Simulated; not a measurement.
Sn: field-gradient calculation

System: Sn (I4₁/amd, 2 atoms in the cell).
Method: DFT, PBEsol, PAW with the program's default frozen-core files, scalar-relativistic, no spin polarisation.

The structure derives from an entry of the Crystallography Open Database. It belongs to a series of runs on one base structure; here: equal xx and yy strain of +1 %, PAW files.

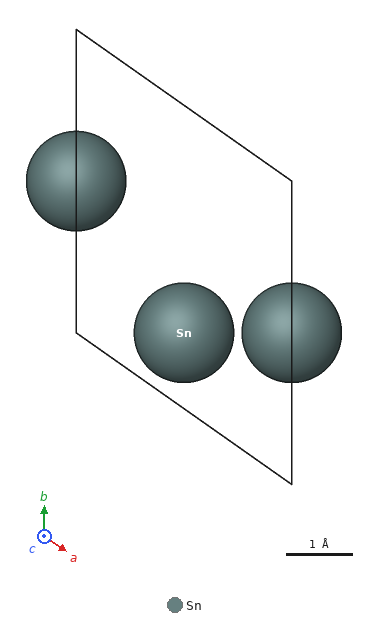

The input geometry (spheres-only view of the reduced cell, along the c axis).

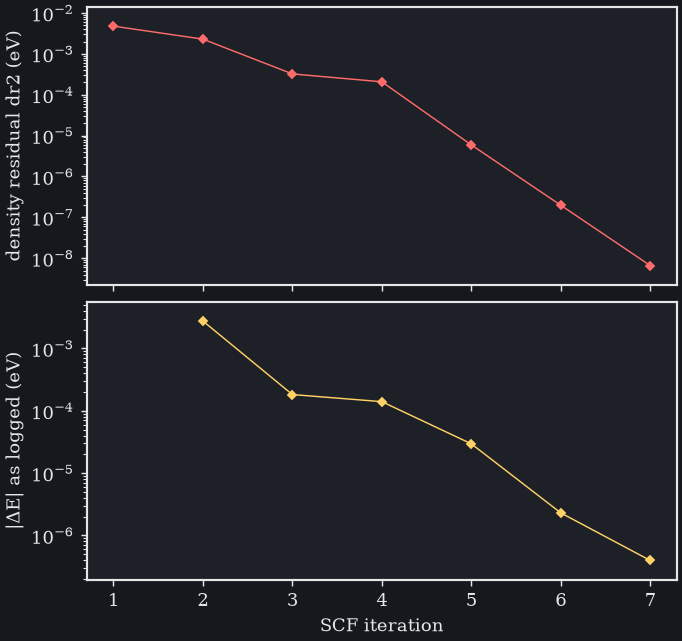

Convergence of the self-consistent field: density residual dr2 and size of the energy change against the SCF iteration. The residual falls at every step.

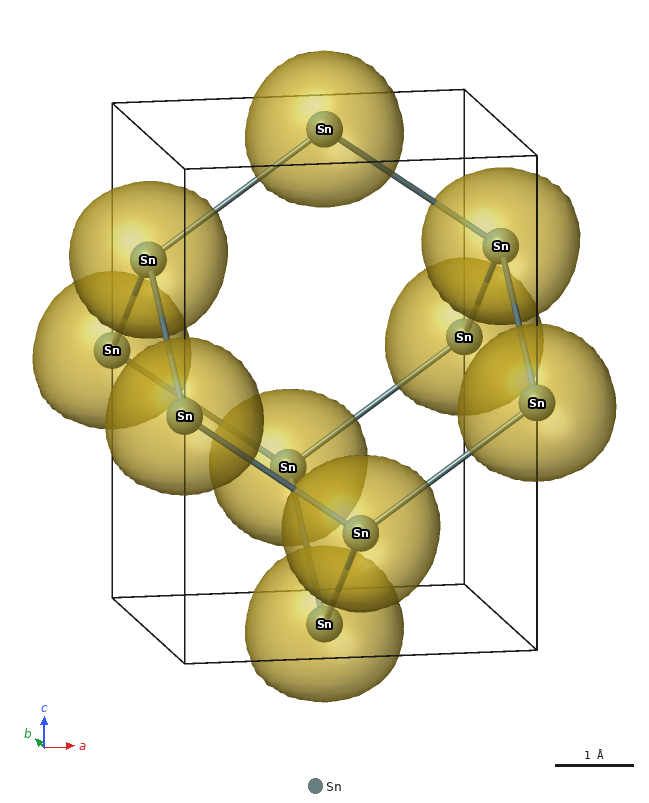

Isosurface of the valence pseudo-density at 0.5 e/Å³ (yellow), seen slightly off an axis. Sticks mark near contacts. The outline is the cell set on symmetry axes. At this value the density breaks into separate islands; it holds about 75 % of the electrons treated as valence (semicore included). It is pinched off along the Sn–Sn (2.83 Å) contacts. On the grid the lowest density along these lines, outside the cores, is 0.35 e/Å³ (Sn–Sn, 2.83 Å). Core electrons are frozen (PAW), so the fields are smoothed inside the atomic spheres.

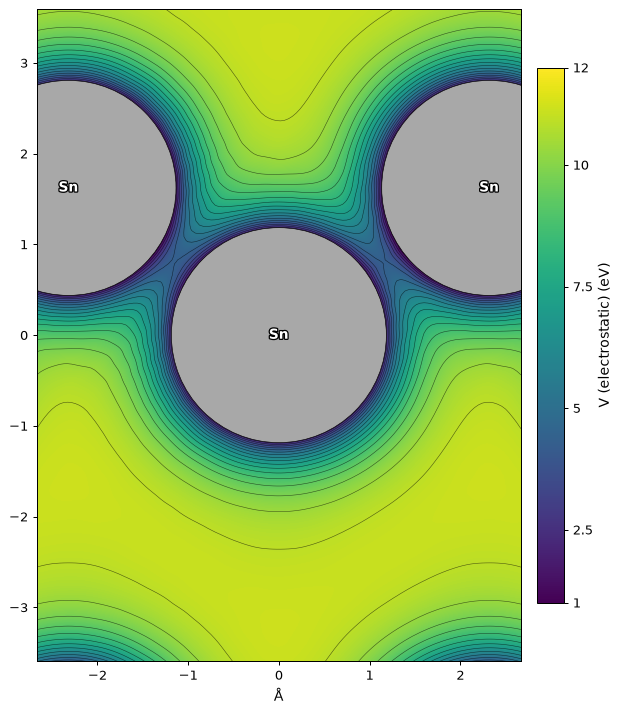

Electrostatic potential (local pseudopotential plus Hartree) felt by an electron on the (100) plane of the conventional cell. Grey discs, where drawn, cover atomic cores. Atoms in the plane: Sn. Outside the cores the potential energy rises away from the atoms and is highest about 2.8 Å from the nearest atoms; outside the discs it spans about 10 eV, and its zero is arbitrary.

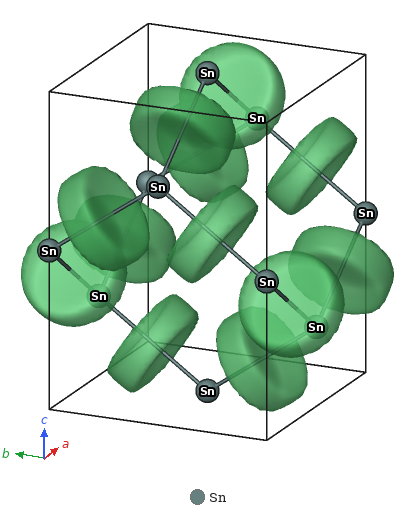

Isosurface of the electron localisation function at 0.45 (green), seen at an oblique angle. Core shells and regions of very low density are left out. Sticks mark near contacts. The outline is the cell set on symmetry axes. Along the contacts the grid gives the following. Sn–Sn (2.83 Å): the ELF peaks at about 0.65 between the atoms.

The input and output of the run follow.

**Input**
```yaml
crystal:
  lattice:
    - [0.0, 3.278056, 3.2456]
    - [3.278056, 0.0, 3.2456]
    - [3.278056, 3.278056, 0.0]
  atoms:
    - { symbol: Sn, position: [0.5, 0.5, 0.5] }
    - { symbol: Sn, position: [0.75, 0.75, 0.75] }
kpoints:
  mp_grid: { grid: [11, 11, 11] }
scf:
  occupations: { method: fermi_dirac, width: 0.05 }
hamiltonian:
  xc: pbesol
  pseudopotentials: { kind: paw }
output:
  forces: true
  stress: true
  eigenvalues: true
  efg: { contact_densities: true }
  write_density: true
  write_potential: true
  elf: true
  volumetric_format: npy
```

Launched with:
```bash
dft run input.yaml --threads 1 --pin off --max-ram 3072MiB --backend cpu --events-out ev --progress --plain --runs-dir out
```

**What the program printed**
```
Sn: output.efg is read without spin–orbit coupling, which moves field gradients at and beside such atoms by some per cent and up to a factor of two; PAW files take it under magnetization.noncollinear and magnetization.spin_orbit
Engine: dft, x86_64-unknown-linux-gnu
Pseudopotentials: kind: paw
Pseudopotential: Sn, paw, valence charge 14, recommended cutoff 420 eV (normal), Sn.paw
Functional definition: PBEsol
  exchange = pbesol_x
  correlation = pbesol_c
Crystal: 2 atoms, lattice volume = 69.752 Å³
Basis set: ecut = 420 eV, 1363 PW (Γ), exchange–correlation on 64×64×64 points (8 copies of the dense FFT grid, shifted against one another)
Bands: 18, of which v1, the nominal top of the filled ones, is band 14 counted from 1 (13 counted from 0)
Symmetry: 16 space group operations
Space group: I41/amd (ITA 141), of the structure as read, at distance tolerance 4.1e-5 Å
k-points: 126 of 1331
Non-local potential: Sn, projectors of the file, l = 0: 2, l = 1: 2, l = 2: 2, l = 3: 2
PAW form: soft (Blöchl's): semilocal exchange-correlation on the pseudo side does not see the compensation charge
PAW frozen core: Sn, regenerated for the run's functional, and the local potential with it (the file was generated under x = pbe(κ = 0.804, μ = 0.2195149727645171), c = pbe(β = 0.06672455060314922))
PAW one-centre angular grid: Sn, 590 points (default); XC on 64 Gauss nodes
Initial density: superposition of atomic densities (neutral atoms: chi_scale 0, normalization atom), corrected by the library's trained network
Initial wavefunctions: pseudopotential atomic-orbital guess
Functional: x = pbesol(κ = 0.804, μ = 0.12345679012345678), c = pbesol(β = 0.046)
SCF iter   1: F=—  HF=-11899.509528 eV  |F-HF|=—  |Δ(HF+E_count)|=         —  Δρ=2.51e-3  dr2=4.76e-3  ethr=1.77e-3  ⟨swp⟩=6.1  Hψ=12043  notcnv=0
preconditioner: auto → Kerker (q_TF=auto, 2.343 Å⁻¹)  [metal: Δε(μ)=0.070 eV  Ē_g=19.933 eV  σ=0.050 eV  W_gap=0.33  n_scr=14 (ndim 8)  ℏωp=23.5 eV  f_vac=0.099  D(μ)=0.26/eV (n_scr^D=0)]
SCF iter   2: F=—  HF=-11899.506781 eV  |F-HF|=—  |Δ(HF+E_count)|=   2.75e-3  Δρ=1.50e-3  dr2=2.29e-3  ethr=1.70e-5  ⟨swp⟩=1.5  Hψ=3596  notcnv=0
SCF iter   3: F=—  HF=-11899.506600 eV  |F-HF|=—  |Δ(HF+E_count)|=   1.82e-4  Δρ=5.36e-4  dr2=3.23e-4  ethr=8.19e-6  ⟨swp⟩=2.0  Hψ=4032  notcnv=0
SCF iter   4: F=—  HF=-11899.506740 eV  |F-HF|=—  |Δ(HF+E_count)|=   1.40e-4  Δρ=4.89e-4  dr2=2.07e-4  ethr=1.15e-6  ⟨swp⟩=2.0  Hψ=4032  notcnv=0
SCF iter   5: F=—  HF=-11899.506710 eV  |F-HF|=—  |Δ(HF+E_count)|=   2.95e-5  Δρ=1.16e-4  dr2=5.92e-6  ethr=7.38e-7  ⟨swp⟩=2.0  Hψ=4034  notcnv=0
SCF iter   6: F=—  HF=-11899.506712 eV  |F-HF|=—  |Δ(HF+E_count)|=   2.30e-6  Δρ=1.85e-5  dr2=1.98e-7  ethr=2.11e-8  ⟨swp⟩=2.0  Hψ=4035  notcnv=0
SCF iter   7: F=-11899.506713 eV  HF=-11899.506713 eV  |F-HF|=2.09e-8  |Δ(HF+E_count)|=   3.97e-7  Δρ=3.06e-6  dr2=6.62e-9  ethr=3.57e-10  ⟨swp⟩=11.4  Hψ=16664  notcnv=0
SCF 1 converged in 7 iterations: F = -11899.506713 eV  dr2 = 6.62e-9
  greatest PAW one-centre occupation: 0.991 electrons in one spin orbital (limit 2), on the Sn atom at site 1 (counted from 0), in its partial waves of l = 2
SCF converged after 7 iterations
Free energy (F): -11899.506713 eV
Harris-Foulkes:  -11899.506713 eV  (|F-HF|=2.09e-8)
Internal energy: -11899.504719 eV  (E = F + TS)
E sigma→0 (E₀):  -11899.505716 eV
Entropy (-TS):   -0.001993 eV (-0.997 meV/atom)
Fermi energy:    7.391877 eV
--- Per-component energies (eV) ---
  E_band       = -257.368735
  E_kinetic    = 375.056729
  E_local      = -2330.017327  (includes V_loc(G=0)·N_el)
  E_nonlocal   = -60.436865
  E_hartree    = 1332.321300
  E_xc         = -757.368321
  E_vxc        = -192.652334  (∫ρ·V_xc dr)
  E_paw        = -8132.936120  (= ΣΔE_a)
  E_vpaw       = -713.964308  (= ΣTr[D̂ρ^β])
  E_aug_tail   = -0.000001  (compensation charges beyond the density's cutoff)
  E_ewald      = -2326.693794
  E_core_change = 0.569680  (= ΣΔE_core)
  E_smearing   = -0.001993  (= −TS)
  E_closure    = 0.000000  (closes the sum)
  Σ components = -11899.506713   (vs F -11899.506713, Δ=0.00e0)
--- Forces (eV/Å), atoms counted from 1 ---
  atom   1  Sn     0.00000000     0.00000000     0.00000000
  atom   2  Sn     0.00000000     0.00000000     0.00000000
  max |Σ_I F_I| component: 1.65e-17 eV/Å
--- Stress (GPa, compression-positive) ---
        0.023828       0.000000       0.000000
        0.000000       0.023828       0.000000
        0.000000       0.000000       0.309874
  P = ⅓ Tr σ = 0.1192 GPa (1.192 kbar)
--- PAW observables at the nuclei: V_zz in 10²¹ V/m², potentials from the cell's mean, atoms counted from 1 ---
  atom   1  Sn V_zz =    +0.177616   η = 0.0000   by run symmetry: allowed
            electrostatic potential = -8170.448885 V   contact ρ = 1234589.575047 e/Å³
  atom   2  Sn V_zz =    +0.177616   η = 0.0000   by run symmetry: allowed
            electrostatic potential = -8170.448885 V   contact ρ = 1234589.575047 e/Å³
--- Band table (eV; the first three rows and the last of 126) ---
  k-point 0: bands = ["-14.1719", "-14.1680", "-14.1680", "-14.1119", "-14.1104", "-13.8187", "-13.8187", "-13.8132", "-13.8113", "-13.8079", "-3.0772", "6.5808", "7.4808", "7.4808", "7.5452", "9.5368", "9.5768", "9.5768"]
  k-point 1: bands = ["-14.1769", "-14.1741", "-14.1671", "-14.1034", "-14.1022", "-13.8323", "-13.8319", "-13.8190", "-13.7962", "-13.7958", "-2.9986", "5.6724", "7.3197", "7.3638", "7.8854", "9.7528", "9.7816", "9.8928"]
  k-point 2: bands = ["-14.1877", "-14.1849", "-14.1620", "-14.0864", "-14.0855", "-13.8497", "-13.8485", "-13.8257", "-13.7834", "-13.7816", "-2.7670", "4.3453", "6.9890", "7.0393", "7.8533", "10.1770", "10.1905", "10.8655"]
  k-point 125: bands = ["-14.2216", "-14.2158", "-14.0851", "-14.0712", "-13.9601", "-13.9566", "-13.8968", "-13.8836", "-13.7472", "-13.7415", "-0.0733", "0.0384", "4.7430", "5.0256", "8.1957", "8.6056", "14.4967", "14.6640"]
```

**File rho_z.tsv**
```
# z_ang	rho[e/angstrom^3]
# format = dft-planar-average/11
# lattice	0.000000000	3.278056000	3.245600000
# lattice	3.278056000	0.000000000	3.245600000
# lattice	3.278056000	3.278056000	0.000000000
# sites	2
# site	50	3.278056000	3.278056000	3.245600000
# site	50	4.917084000	4.917084000	4.868400000
0.000000	1.005322e-1
0.144871	8.416067e-2
0.289742	7.445525e-2
0.434613	6.925717e-2
0.579484	6.761468e-2
0.724355	6.925717e-2
0.869226	7.445525e-2
1.014097	8.416067e-2
1.158968	1.005322e-1
1.303839	1.278229e-1
1.448710	1.729405e-1
1.593581	2.443152e-1
1.738452	3.477423e-1
1.883323	4.794138e-1
2.028194	6.199190e-1
2.173065	7.363635e-1
2.317936	7.968694e-1
2.462807	7.906141e-1
2.607678	7.377322e-1
2.752549	6.794223e-1
2.897420	6.547427e-1
3.042291	6.794223e-1
3.187161	7.377322e-1
3.332032	7.906141e-1
3.476903	7.968694e-1
3.621774	7.363635e-1
3.766645	6.199190e-1
3.911516	4.794138e-1
4.056387	3.477423e-1
4.201258	2.443152e-1
4.346129	1.729405e-1
4.491000	1.278229e-1
```

**File v_z.tsv**
```
# z_ang	v_es[eV]	v_tot[eV]
# format = dft-planar-average/11
# xc	pbesol
# density_cutoff_ev	1680
# datasets	Sn=:simpson_from_first_knot:soft:shift=-491537
# lattice	0.000000000	3.278056000	3.245600000
# lattice	3.278056000	0.000000000	3.245600000
# lattice	3.278056000	3.278056000	0.000000000
# sites	2
# site	50	3.278056000	3.278056000	3.245600000
# site	50	4.917084000	4.917084000	4.868400000
0.000000	8.416245e0	1.600489e0
0.144871	9.154380e0	2.608018e0
0.289742	9.641688e0	3.272330e0
0.434613	9.903923e0	3.635412e0
0.579484	9.989801e0	3.753861e0
0.724355	9.903923e0	3.635412e0
0.869226	9.641688e0	3.272330e0
1.014097	9.154380e0	2.608018e0
1.158968	8.416245e0	1.600489e0
1.303839	7.552815e0	3.446068e-1
1.448710	6.785027e0	-9.585488e-1
1.593581	6.287748e0	-2.109251e0
1.738452	6.108467e0	-3.004674e0
1.883323	6.157041e0	-3.674075e0
2.028194	6.245681e0	-4.243364e0
2.173065	6.118099e0	-4.912642e0
2.317936	5.580130e0	-5.838094e0
2.462807	4.686075e0	-6.969630e0
2.607678	3.701868e0	-8.083969e0
2.752549	2.949072e0	-8.898419e0
2.897420	2.668727e0	-9.195726e0
3.042291	2.949072e0	-8.898419e0
3.187161	3.701868e0	-8.083969e0
3.332032	4.686075e0	-6.969630e0
3.476903	5.580130e0	-5.838094e0
3.621774	6.118099e0	-4.912642e0
3.766645	6.245681e0	-4.243364e0
3.911516	6.157041e0	-3.674075e0
4.056387	6.108467e0	-3.004674e0
4.201258	6.287748e0	-2.109251e0
4.346129	6.785027e0	-9.585488e-1
4.491000	7.552815e0	3.446068e-1
```

**Summary**

- outcome: converged
- space group (tolerance 0.01 Å): I4₁/amd (141)
- electrons treated: 28
- free energy: −11899.5067 eV
- Fermi energy: 7.392 eV
- pressure: 0.12 GPa
- field gradient V_zz (10²¹ V/m²): Sn 0.18, Sn 0.18
- largest force (length of the vector): under 0.001 eV/Å
- hardware: 1 thread of Intel Xeon (Sapphire Rapids), 64 GiB of memory available, shared host
- wall time: 8.8 s
- peak memory: 0.5 GiB

**Notes**

Warnings of the run: the field gradients leave out spin–orbit coupling.
